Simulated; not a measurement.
**LiBr+ (doublet): correlated methods under varied settings at distance Br1–Li2 = 2.512 Å**

What do other methods and options give for LiBr+ (doublet) at this geometry, and how long do they take?

The runs use an electronic-structure code, Gaussian basis; the settings change from run to run.

67 further runs of the same task are left out: 52 for a known fault of the program, 10 that didn't finish, 5 set aside as unsound or not needed.

## 1. The geometry

The geometry derives from a PBE0/def2-TZVP stationary point (not a proven minimum). One bond is set to the value named and the two fragments are kept rigid. No spin-orbit coupling is included. The filled d shell of Br may be among the frozen orbitals whatever the setting's name suggests; the logs give the count.

2 atoms, charge 1, spin multiplicity 2.

Atoms are counted from 1 here; the program's logs count them from 0.

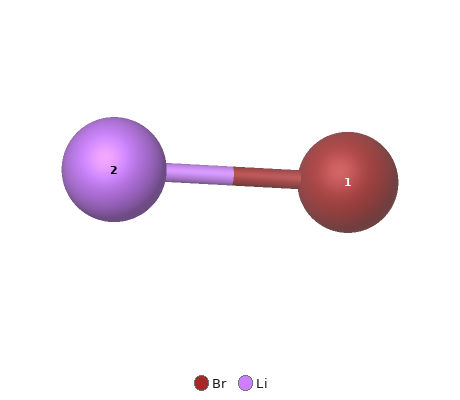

The structure; bromine red, lithium purple; atoms are numbered from 1 in the order of the file.

As a file:

```xyz
2
BrLi
Br    0.00000    0.00000    0.00000
Li    0.00000    0.00000    2.51240
```

## 2. CISD/cc-pVDZ

Contents of in.yaml:

```yaml
crystal:
  periodic: [false, false, false]
  atoms:
    - {symbol: Br, position_ang: [0.000000, 0.000000, 0.000000]}
    - {symbol: Li, position_ang: [0.000000, 0.000000, 2.512400]}
basis:
  gaussian: {orbitals: cc-pVDZ}
total_charge: 1
magnetization: {spin_polarized: false, initial_magnetization: 1}
correlation: {active_space: {ras: {orbitals: [3, 1, 22], electrons: 7, max_holes: 2, max_particles: 2}, fixed_orbitals: true}}
accuracy: high
```

Started as:

```
$ dft run in.yaml --threads 1 --pin off --events-out ev --progress --plain --max-ram 2393MiB
```

What it wrote:

```text
Functional definition: HF
  name "HF"
  cite "Fock, Z. Phys. 61, 126 (1930) doi:10.1007/BF01340294"
  parent pbe
  exchange = exact_x
  correlation = 0
739 factors; integrals over basis functions are off by at most 4.6e-9 eV
mean field evaluation 1: about -70194.5253 eV, gradient 1.3e1 eV
mean field evaluation 2: about -70194.5327 eV, gradient 1.3e1 eV
mean field evaluation 4: about -70195.0254 eV, gradient 4.0e-1 eV
mean field evaluation 8: about -70195.0268 eV, gradient 2.3e-4 eV
mean field evaluation 16: about -70195.0268 eV, gradient 1.5e-5 eV
mean field evaluation 32: about -70194.3570 eV, gradient 4.8e-1 eV
mean field -70195.02678642 eV, -2579.6196545027 hartree, gradient 3.1e-8 eV, S^2 0.750000; 9 other end points of the search recorded, 0 dependent functions left out
reference -70195.02678642 eV, -2579.6196545027 hartree; 19, 18 occupied and 22, 23 virtual orbitals, 739 factors
state -70197.99547725 eV, -2579.7287518788 hartree
Total energy: -70197.99547725 eV, -2579.7287518788 hartree
```

Wall time 2 s (1 thread of Arm Neoverse V1, shared host).

From the report: 3,204 determinants.

## 3. CCSD on ROHF/6-31G

Contents of in.yaml:

```yaml
crystal:
  periodic: [false, false, false]
  atoms:
    - {symbol: Br, position_ang: [0.000000, 0.000000, 0.000000]}
    - {symbol: Li, position_ang: [0.000000, 0.000000, 2.512400]}
basis:
  gaussian: {orbitals: 6-31G}
total_charge: 1
magnetization: {spin_polarized: false, initial_magnetization: 1}
correlation: {method: ccsd, electrons: outside_noble_gas}
output: {forces: true}
```

Same command.

What it wrote, cut to the lines that bear on the results:

```text
Functional definition: HF
  name "HF"
  cite "Fock, Z. Phys. 61, 126 (1930) doi:10.1007/BF01340294"
  parent pbe
[...]
385 factors; integrals over basis functions are off by at most 4.0e-4 eV
[...]
mean field -70185.95137674 eV, -2579.2861393488 hartree, gradient 2.9e-6 eV, S^2 0.750000; 9 other end points of the search recorded, 0 dependent functions left out
[...]
determinant -70185.95137674 eV, -2579.2861393488 hartree, with singles and doubles -70186.82032963 eV, -2579.3180727782 hartree
determinant -70185.25614117 eV, -2579.2605899129 hartree, with singles and doubles -70186.12549475 eV, -2579.2925380675 hartree
15 core orbitals not correlated: weight in the atoms' cores, before any rotation towards them, 1.000 or more for the frozen orbitals, at most 0.000 for the correlated occupied ones
reference -70185.95137674 eV, -2579.2861393488 hartree; 4, 3 occupied and 19, 20 virtual orbitals, 385 factors
second order -0.73255498 eV of doubles, -0.01119297 eV of singles
cycle   1  -0.88020918 eV  change   -1.8e-1 eV  update   1.2e-2
[...]
cycle  11  -0.88746313 eV  change   -7.7e-9 eV  update   3.4e-7
[...]
Total energy: -70186.83883987 eV, -2579.3187530173 hartree
Atom 0 at     0.000000     0.000000     0.000000 Å, force     0.000000    -0.000000    -0.496211 eV/Å
Atom 1 at     0.000000     0.000000     2.512400 Å, force    -0.000000     0.000000     0.496211 eV/Å
Dipole moment:     0.000000    -0.000000     2.021213 e Å
```

It took 2 s on 1 thread of Arm Neoverse V1, shared host.

From the report: correlation -0.8875 eV; T1 0.009; largest double amplitude 0.03.

## 4. CISD/cc-pVDZ

Contents of in.yaml:

```yaml
crystal:
  periodic: [false, false, false]
  atoms:
    - {symbol: Br, position_ang: [0.000000, 0.000000, 0.000000]}
    - {symbol: Li, position_ang: [0.000000, 0.000000, 2.512400]}
basis:
  gaussian: {orbitals: cc-pVDZ}
total_charge: 1
magnetization: {spin_polarized: false, initial_magnetization: 1}
hamiltonian: {pseudopotentials: {relativity: scalar}}
correlation: {active_space: {ras: {orbitals: [3, 1, 22], electrons: 7, max_holes: 2, max_particles: 2}, fixed_orbitals: true}}
output: {forces: true}
```

Same command.

What it wrote, cut to the lines that bear on the results:

```text
Functional definition: HF
  name "HF"
  cite "Fock, Z. Phys. 61, 126 (1930) doi:10.1007/BF01340294"
  parent pbe
[...]
445 factors; integrals over basis functions are off by at most 2.9e-4 eV
[...]
mean field -70866.00434730 eV, -2604.2776250602 hartree, gradient 1.9e-6 eV, S^2 0.750000; 9 other end points of the search recorded, 0 dependent functions left out
reference -70866.00434730 eV, -2604.2776250602 hartree; 19, 18 occupied and 22, 23 virtual orbitals, 445 factors
state -70868.95452924 eV, -2604.3860422470 hartree
[...]
Total energy: -70868.95452924 eV, -2604.3860422470 hartree
Relativity: scalar
Atom 0 at     0.000000     0.000000     0.000000 Å, force    -0.000000    -0.000000    -0.272401 eV/Å
Atom 1 at     0.000000     0.000000     2.512400 Å, force     0.000000     0.000000     0.272401 eV/Å
Dipole moment:     0.000000    -0.000000     1.913979 e Å
```

Run time: 2 s. Hardware: 1 thread of Arm Neoverse V1, shared host.

From the report: 3,204 determinants.

## 5. CCSD(T) on ROHF/cc-pVDZ

Contents of in.yaml:

```yaml
crystal:
  periodic: [false, false, false]
  atoms:
    - {symbol: Br, position_ang: [0.000000, 0.000000, 0.000000]}
    - {symbol: Li, position_ang: [0.000000, 0.000000, 2.512400]}
basis:
  gaussian: {orbitals: cc-pVDZ}
total_charge: 1
magnetization: {spin_polarized: false, initial_magnetization: 1}
correlation: {method: ccsd_t, electrons: valence}
```

Same command.

What it wrote, cut to the lines that bear on the results:

```text
Functional definition: HF
  name "HF"
  cite "Fock, Z. Phys. 61, 126 (1930) doi:10.1007/BF01340294"
  parent pbe
[...]
445 factors; integrals over basis functions are off by at most 2.9e-4 eV
[...]
mean field -70195.02677800 eV, -2579.6196541934 hartree, gradient 2.3e-6 eV, S^2 0.750000; 9 other end points of the search recorded, 0 dependent functions left out
[...]
determinant -70195.02677800 eV, -2579.6196541934 hartree, with singles and doubles -70198.40099220 eV, -2579.7436542782 hartree
determinant -70194.29322407 eV, -2579.5926965837 hartree, with singles and doubles -70197.68465640 eV, -2579.7173294232 hartree
9 core orbitals not correlated: weight in the atoms' cores, before any rotation towards them, 1.000 or more for the frozen orbitals, at most 0.000 for the correlated occupied ones
reference -70195.02677800 eV, -2579.6196541934 hartree; 10, 9 occupied and 22, 23 virtual orbitals, 445 factors
second order -2.96725992 eV of doubles, -0.06813455 eV of singles
cycle   1  -3.37552603 eV  change   -5.0e-2 eV  update   8.7e-3
[...]
cycle   7  -3.37901828 eV  change   -6.4e-6 eV  update   1.7e-5
perturbative correction -0.04450286 eV, -0.0016354498 hartree
Total energy: -70198.45029913 eV, -2579.7454662745 hartree
```

Wall time 2.4 s (1 thread of Arm Neoverse V1, shared host).

From the report: correlation -3.4235 eV; T1 0.007; largest double amplitude 0.04.

## 6. CCSDT(Q) on UHF/def2-SVP

Contents of in.yaml:

```yaml
crystal:
  periodic: [false, false, false]
  atoms:
    - {symbol: Br, position_ang: [0.000000, 0.000000, 0.000000]}
    - {symbol: Li, position_ang: [0.000000, 0.000000, 2.512400]}
basis:
  gaussian: {orbitals: def2-SVP}
total_charge: 1
magnetization: {spin_polarized: true, initial_magnetization: 1}
correlation: {method: ccsdt_q, electrons: outside_noble_gas}
accuracy: high
```

The command is unchanged.

What it wrote, cut to the lines that bear on the results:

```text
Functional definition: HF
  name "HF"
  cite "Fock, Z. Phys. 61, 126 (1930) doi:10.1007/BF01340294"
  parent pbe
[...]
703 factors; integrals over basis functions are off by at most 4.7e-9 eV
[...]
mean field -70187.26432010 eV, -2579.3343891272 hartree, gradient 2.5e-8 eV, S^2 0.756268; 9 other end points of the search recorded, 0 dependent functions left out
determinant -70187.26432010 eV, -2579.3343891272 hartree, with singles and doubles -70190.34417436 eV, -2579.4475716835 hartree
determinant -70186.50920082 eV, -2579.3066390053 hartree, with singles and doubles -70189.61643547 eV, -2579.4208277728 hartree
15 core orbitals not correlated: weight in the atoms' cores, before any rotation towards them, 1.000 or more for the frozen orbitals, at most 0.000 for the correlated occupied ones
reference -70187.26432010 eV, -2579.3343891272 hartree; 4, 3 occupied and 22, 23 virtual orbitals, 703 factors
second order -2.67922195 eV of doubles, -0.00000000 eV of singles
cycle   1  -3.00394344 eV  change   -3.2e-1 eV  update   3.6e-2
[...]
cycle  22  -3.13333084 eV  change   1.4e-10 eV  update  7.8e-10
perturbative correction -0.00349271 eV, -0.0001283547 hartree
Total energy: -70190.40114365 eV, -2579.4496652664 hartree
```

It took 6.5 s on 1 thread of Arm Neoverse V1, shared host.

From the report: ⟨S²⟩ of the determinant 0.756 (pure doublet: 0.75); correlation -3.1368 eV; T1 0.006; largest double amplitude 0.04.

## 7. CCSDT on UHF/cc-pVDZ

Contents of in.yaml:

```yaml
crystal:
  periodic: [false, false, false]
  atoms:
    - {symbol: Br, position_ang: [0.000000, 0.000000, 0.000000]}
    - {symbol: Li, position_ang: [0.000000, 0.000000, 2.512400]}
basis:
  gaussian: {orbitals: cc-pVDZ}
total_charge: 1
magnetization: {spin_polarized: true, initial_magnetization: 1}
correlation: {method: ccsdt, electrons: outside_noble_gas}
output: {forces: true}
```

Same command.

What it wrote, cut to the lines that bear on the results:

```text
Functional definition: HF
  name "HF"
  cite "Fock, Z. Phys. 61, 126 (1930) doi:10.1007/BF01340294"
  parent pbe
[...]
739 factors; integrals over basis functions are off by at most 1.9e-7 eV
[...]
mean field -70195.12401106 eV, -2579.6232274427 hartree, gradient 3.0e-6 eV, S^2 0.756125; 9 other end points of the search recorded, 0 dependent functions left out
determinant -70195.12401106 eV, -2579.6232274427 hartree, with singles and doubles -70198.08293681 eV, -2579.7319659580 hartree
determinant -70194.38847106 eV, -2579.5961968460 hartree, with singles and doubles -70197.36690905 eV, -2579.7056524233 hartree
15 core orbitals not correlated: weight in the atoms' cores, before any rotation towards them, 1.000 or more for the frozen orbitals, at most 0.000 for the correlated occupied ones
reference -70195.12401106 eV, -2579.6232274427 hartree; 4, 3 occupied and 22, 23 virtual orbitals, 739 factors
second order -2.56998915 eV of doubles, -0.00000000 eV of singles
cycle   1  -2.88609393 eV  change   -3.2e-1 eV  update   3.7e-2
[...]
cycle  15  -3.00675978 eV  change    2.7e-8 eV  update   2.1e-7
[...]
Total energy: -70198.13077084 eV, -2579.7337238264 hartree
Atom 0 at     0.000000     0.000000     0.000000 Å, force     0.000000    -0.000000    -0.303358 eV/Å
Atom 1 at     0.000000     0.000000     2.512400 Å, force    -0.000000    -0.000000     0.303358 eV/Å
Dipole moment:    -0.000000    -0.000000     1.907341 e Å
```

Wall time 12 s (1 thread of Arm Neoverse V1, shared host).

From the report: ⟨S²⟩ of the determinant 0.756 (pure doublet: 0.75); correlation -3.0068 eV; T1 0.006; largest double amplitude 0.05.

## 8. CCSDT(Q) on UHF/cc-pVDZ

in.yaml, as its differences from that of step 7:

```diff
@@ -9,3 +9,3 @@
 magnetization: {spin_polarized: true, initial_magnetization: 1}
-correlation: {method: ccsdt, electrons: outside_noble_gas}
-output: {forces: true}
+correlation: {method: ccsdt_q, electrons: outside_noble_gas}
+scf: {lower_state_search: off}
```

Launched as before.

What it wrote, cut to the lines that bear on the results:

```text
Functional definition: HF
  name "HF"
  cite "Fock, Z. Phys. 61, 126 (1930) doi:10.1007/BF01340294"
  parent pbe
[...]
739 factors; integrals over basis functions are off by at most 1.9e-7 eV
[...]
mean field -70195.12401106 eV, -2579.6232274427 hartree, gradient 3.0e-6 eV, S^2 0.756125; 0 other end points of the search recorded, 0 dependent functions left out
15 core orbitals not correlated: weight in the atoms' cores, before any rotation towards them, 1.000 or more for the frozen orbitals, at most 0.000 for the correlated occupied ones
reference -70195.12401106 eV, -2579.6232274427 hartree; 4, 3 occupied and 22, 23 virtual orbitals, 739 factors
second order -2.56998915 eV of doubles, -0.00000000 eV of singles
cycle   1  -2.88609393 eV  change   -3.2e-1 eV  update   3.7e-2
[...]
cycle  13  -3.00675989 eV  change   -2.8e-7 eV  update   8.3e-7
perturbative correction -0.00386430 eV, -0.0001420104 hartree
Total energy: -70198.13463525 eV, -2579.7338658409 hartree
Checks for a lower state left out: stability, starts, cluster_reference, orbital_swaps, neighbouring_geometries, increment
```

Run time: 4 s. Hardware: 1 thread of Arm Neoverse V1, shared host.

From the report: ⟨S²⟩ of the determinant 0.756 (pure doublet: 0.75); correlation -3.0106 eV; T1 0.006; largest double amplitude 0.05.

## 9. CCSDT/6-31G*

Contents of in.yaml:

```yaml
crystal:
  periodic: [false, false, false]
  atoms:
    - {symbol: Br, position_ang: [0.000000, 0.000000, 0.000000]}
    - {symbol: Li, position_ang: [0.000000, 0.000000, 2.512400]}
basis:
  gaussian: {orbitals: "6-31G*"}
total_charge: 1
magnetization: {spin_polarized: false, initial_magnetization: 1}
hamiltonian: {xc: {name: B3LYP}}
correlation: {method: ccsdt, electrons: outside_noble_gas}
```

Same command.

What it wrote, cut to the lines that bear on the results:

```text
Functional definition: B3LYP
  name "B3LYP"
  cite "Stephens, Devlin, Chabalowski & Frisch, J. Phys. Chem. 98, 11623 (1994) doi:10.1021/j100096a001"
  cite "Becke, Phys. Rev. A 38, 3098 (1988) doi:10.1103/PhysRevA.38.3098"
  cite "Lee, Yang & Parr, Phys. Rev. B 37, 785 (1988) doi:10.1103/PhysRevB.37.785"
  cite "Vosko, Wilk & Nusair, Can. J. Phys. 58, 1200 (1980) doi:10.1139/p80-159"
[...]
759 factors; integrals over basis functions are off by at most 1.3e-7 eV
[...]
mean field -70236.54673200 eV, -2581.1454843597 hartree, gradient 2.0e-6 eV, S^2 0.750000; 2 other end points of the search recorded, 0 dependent functions left out
[...]
15 core orbitals not correlated: weight in the atoms' cores, before any rotation towards them, 1.000 or more for the frozen orbitals, at most 0.000 for the correlated occupied ones
reference -70187.11739141 eV, -2579.3289895973 hartree; 4, 3 occupied and 31, 32 virtual orbitals, 759 factors
second order -2.66529887 eV of doubles, -0.12663161 eV of singles
cycle   1  -3.08168265 eV  change   -2.9e-1 eV  update   3.4e-2
[...]
cycle  13  -3.20041057 eV  change   -1.8e-7 eV  update   7.6e-7
Total energy: -70190.31780198 eV, -2579.4466025166 hartree
```

Wall time 8.5 s (1 thread of Arm Neoverse V1, shared host).

From the report: correlation -3.2004 eV; T1 0.014; largest double amplitude 0.04. The orbitals are Kohn-Sham ones, so correlation energy and T1 don't compare with those on Hartree-Fock orbitals.

## 10. CCSD on ROHF/def2-SVP

Contents of in.yaml:

```yaml
crystal:
  periodic: [false, false, false]
  atoms:
    - {symbol: Br, position_ang: [0.000000, 0.000000, 0.000000]}
    - {symbol: Li, position_ang: [0.000000, 0.000000, 2.512400]}
basis:
  gaussian: {orbitals: def2-SVP}
total_charge: 1
magnetization: {spin_polarized: false, initial_magnetization: 1}
correlation: {method: ccsd, electrons: outside_noble_gas}
```

Same command.

What it wrote, cut to the lines that bear on the results:

```text
Functional definition: HF
  name "HF"
  cite "Fock, Z. Phys. 61, 126 (1930) doi:10.1007/BF01340294"
  parent pbe
[...]
435 factors; integrals over basis functions are off by at most 4.4e-4 eV
[...]
mean field -70187.16413129 eV, -2579.3307072562 hartree, gradient 1.2e-6 eV, S^2 0.750000; 9 other end points of the search recorded, 0 dependent functions left out
[...]
determinant -70187.16413129 eV, -2579.3307072562 hartree, with singles and doubles -70190.33989620 eV, -2579.4474144641 hartree
determinant -70186.41073920 eV, -2579.3030206076 hartree, with singles and doubles -70189.61271728 eV, -2579.4206911319 hartree
15 core orbitals not correlated: weight in the atoms' cores, before any rotation towards them, 1.000 or more for the frozen orbitals, at most 0.000 for the correlated occupied ones
reference -70187.16413129 eV, -2579.3307072562 hartree; 4, 3 occupied and 22, 23 virtual orbitals, 435 factors
second order -2.72593411 eV of doubles, -0.06737580 eV of singles
cycle   1  -3.17677755 eV  change   -1.1e-1 eV  update   8.8e-3
[...]
cycle   8  -3.18133757 eV  change    2.5e-6 eV  update   4.9e-6
Total energy: -70190.34546886 eV, -2579.4476192556 hartree
```

Run time: 1.9 s. Hardware: 1 thread of Arm Neoverse V1, shared host.

From the report: correlation -3.1813 eV; T1 0.012; largest double amplitude 0.04.

## 11. The runs in one table

Where basis and cores are those of an earlier FCI/cc-pVDZ run (-70198.1327 eV), and the state is the same kind, the miss against it is given.

| level | correlated | functions | energy (eV) | from FCI (meV) | time |
| --- | --- | --- | --- | --- | --- |
| CISD/cc-pVDZ | outside noble gas | 41 | -70197.9955 | 137.3 | 2 s |
| CCSD on ROHF/6-31G | outside noble gas | 38 | -70186.8388 |  | 2 s |
| CISD/cc-pVDZ (relativity set) | outside noble gas | 41 | -70868.9545 |  | 2 s |
| CCSD(T) on ROHF/cc-pVDZ | valence | 41 | -70198.4503 |  | 2.4 s |
| CCSDT(Q) on UHF/def2-SVP | outside noble gas | 41 | -70190.4011 |  | 6.5 s |
| CCSDT on UHF/cc-pVDZ | outside noble gas | 41 | -70198.1308 | 2.0 | 12 s |
| CCSDT(Q) on UHF/cc-pVDZ | outside noble gas | 41 | -70198.1346 | -1.9 | 4 s |
| CCSDT/6-31G* (on B3LYP orbitals) | outside noble gas | 50 | -70190.3178 |  | 8.5 s |
| CCSD on ROHF/def2-SVP | outside noble gas | 41 | -70190.3455 |  | 1.9 s |

## 12. Outcome

```
quantity                         value
    runs                             9
quickest  CCSD on ROHF/def2-SVP, 1.9 s
 slowest    CCSDT on UHF/cc-pVDZ, 12 s
```

In words: Total energies in different bases, with other cores or another treatment of relativity can't be set against each other. CCSDT on UHF/cc-pVDZ took 6 times as long as CCSD on ROHF/def2-SVP; the jobs differ in more than the method. Among the correlated runs with a miss given, it spans -2 to +137 meV.
